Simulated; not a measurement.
Geometry relaxation of HBr

The run: geometry relaxation of HBr. Method and program: RKS PBE0-D4/def2-TZVP.

Figures and captions count atoms from 1; the log counts them from 0 in places.

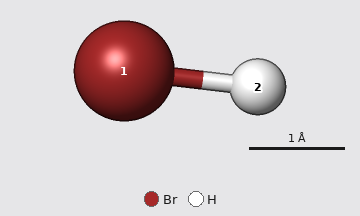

*The starting structure (ball-and-stick view, seen at an oblique angle; atoms are numbered from 1 in the order of the input).*

The input
```yaml
crystal:
  periodic: [false, false, false]
  atoms:
    - {symbol: Br, position_ang: [1.775075, -0.412834, -2.511860]}
    - {symbol: H, position_ang: [1.774676, 0.528716, -1.442445]}
basis:
  gaussian: {orbitals: def2-TZVP}
hamiltonian: {xc: pbe0, dispersion: d4}
relax: {f_tol: 0.005, max_steps: 200}
```

Machine: 8 threads of Intel Xeon @ 2.90GHz, 31 GiB of memory available, shared host.

Command:
```bash
dft run in.yaml --threads 8 --pin off --events-out ev --progress --plain --max-ram 19148MiB
```

Log
```
Functional definition: PBE0
  name "PBE0"
  cite "Adamo & Barone, J. Chem. Phys. 110, 6158 (1999) doi:10.1063/1.478522"
  cite "Perdew, Burke & Ernzerhof, Phys. Rev. Lett. 77, 3865 (1996) doi:10.1103/PhysRevLett.77.3865"
  parent pbe
  parameter a = 0.25
  parameter kappa = 0.804
  parameter beta = 0.06672455060314922
  exchange = (1 - a)*pbe_x(kappa = kappa, mu = beta*pi^2/3) + a*exact_x
  correlation = pbe_c(beta = beta)
457 factors; their error is unknown
mean field evaluation 1: about -70054.0298 eV, gradient 6.5e0 eV
mean field evaluation 2: about -70054.0965 eV, gradient 3.6e0 eV
mean field evaluation 4: about -70054.1316 eV, gradient 7.0e-2 eV
mean field evaluation 8: about -70054.5725 eV, gradient 6.9e-3 eV
mean field -70054.57254271 eV, -2574.4580562498 hartree, gradient 2.1e-5 eV, S^2 0.000000; 0 other end points of the search recorded, 0 dependent functions left out
the calculation of the forces begins
reference -70054.57255999 eV, -2574.4580568849 hartree; 18, 18 occupied and 36, 36 virtual orbitals, 457 factors
relax step   1: F+E_penalty+E_count = -70054.57806345 eV  Δ(F+E_penalty+E_count) = +0.000e0 eV  max|allowed force component| = 8.297e-2 eV/Å  Δτ_max = 0.0000 Å  (23 SCF iters, accepted)
these checks for a lower state are left out or cut short: starts, cluster_reference, orbital_swaps, neighbouring_geometries, increment
457 factors; their error is unknown
mean field evaluation 16: about -70054.1322 eV, gradient 1.4e-4 eV
mean field -70054.57277439 eV, -2574.4580647639 hartree, gradient 9.2e-6 eV, S^2 0.000000; 0 other end points of the search recorded, 0 dependent functions left out
the calculation of the forces begins
reference -70054.57279167 eV, -2574.4580653989 hartree; 18, 18 occupied and 36, 36 virtual orbitals, 457 factors
relax step   2: F+E_penalty+E_count = -70054.57829396 eV  Δ(F+E_penalty+E_count) = -2.305e-4 eV  max|allowed force component| = 1.483e-2 eV/Å  Δτ_max = 0.0018 Å  (29 SCF iters, accepted)
these checks for a lower state are left out or cut short: starts, cluster_reference, orbital_swaps, neighbouring_geometries, increment
457 factors; their error is unknown
mean field -70054.57278216 eV, -2574.4580650495 hartree, gradient 9.1e-6 eV, S^2 0.000000; 0 other end points of the search recorded, 0 dependent functions left out
the calculation of the forces begins
reference -70054.57279944 eV, -2574.4580656843 hartree; 18, 18 occupied and 36, 36 virtual orbitals, 457 factors
relax step   3: F+E_penalty+E_count = -70054.57830148 eV  Δ(F+E_penalty+E_count) = -7.516e-6 eV  max|allowed force component| = 5.504e-5 eV/Å  Δτ_max = 0.0004 Å  (29 SCF iters, accepted)
457 factors; their error is unknown
mean field evaluation 32: about -70054.1322 eV, gradient 1.2e-4 eV
```

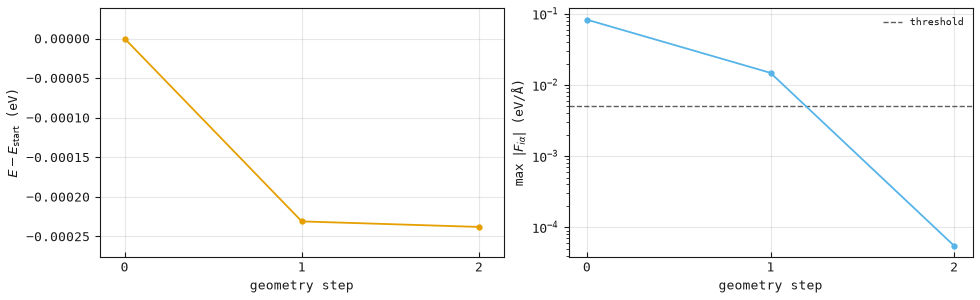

*Progress of the relaxation, step by step (the first geometry is step 0 here and step 1 in the log).*

The energy falls by next to nothing (0.0 eV) in 2 geometry steps. Largest force component: 0.083 eV/Å at the start, under 0.0001 eV/Å at the end. No atom moves by more than 0.005 Å after the best rigid fit. Distances before and after: Br1–H2 1.425 → 1.421 Å. (Atoms are counted from 1 in the order of the input.)

```
mean field -70054.57278216 eV, -2574.4580650495 hartree, gradient 9.1e-6 eV, S^2 0.000000; 1 other end points of the search recorded, 0 dependent functions left out
the calculation of the forces begins
reference -70054.57279944 eV, -2574.4580656843 hartree; 18, 18 occupied and 36, 36 virtual orbitals, 457 factors
Total energy: -70054.57831875 eV, -2574.4582685156 hartree
Atom 0 at     1.775074    -0.411415    -2.510249 Å, force     0.000000    -0.000048    -0.000055 eV/Å
Atom 1 at     1.774677     0.527297    -1.444056 Å, force    -0.000000     0.000048     0.000055 eV/Å
Dipole moment:    -0.000056     0.131065     0.148864 e Å
```

Trajectory as extended XYZ (Å, eV, eV/Å), 3 frames, from step=1 to step=3
```
2
Properties=species:S:1:pos:R:3:forces:R:3 step=1 energy=-70054.57806
Br    1.7751   -0.4128   -2.5119    0.0000   0.0731   0.0830
H     1.7747    0.5287   -1.4424    0.0000  -0.0731  -0.0830
2
Properties=species:S:1:pos:R:3:forces:R:3 step=2 energy=-70054.57829
Br    1.7751   -0.4117   -2.5105    0.0000   0.0131   0.0148
H     1.7747    0.5275   -1.4438    0.0000  -0.0131  -0.0148
2
Properties=species:S:1:pos:R:3:forces:R:3 step=3 energy=-70054.57830
Br    1.7751   -0.4114   -2.5102    0.0000   0.0000  -0.0001
H     1.7747    0.5273   -1.4441    0.0000   0.0000   0.0001
```

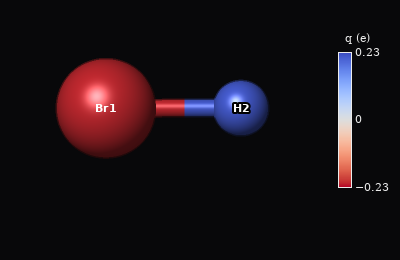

*Mulliken charges, as the colour of each atom (ball-and-stick view, seen on its broad side; atoms are numbered from 1 in the order of the input; Mulliken charges depend strongly on the basis).*

By element: Br −0.22 and H +0.22 e.

Key numbers

```csv
quantity,value
outcome,converged
total energy,−70054.5783 eV
mean-field energy,−70054.5728 eV
dispersion energy,−0.0055 eV
SCF solution under orbital rotations,stable
largest force (length of the vector) at the end,under 0.001 eV/Å
dipole moment,0.95 D
wall time,0.85 s (CPU time 3.7 s)
peak memory,0.49 GiB
```
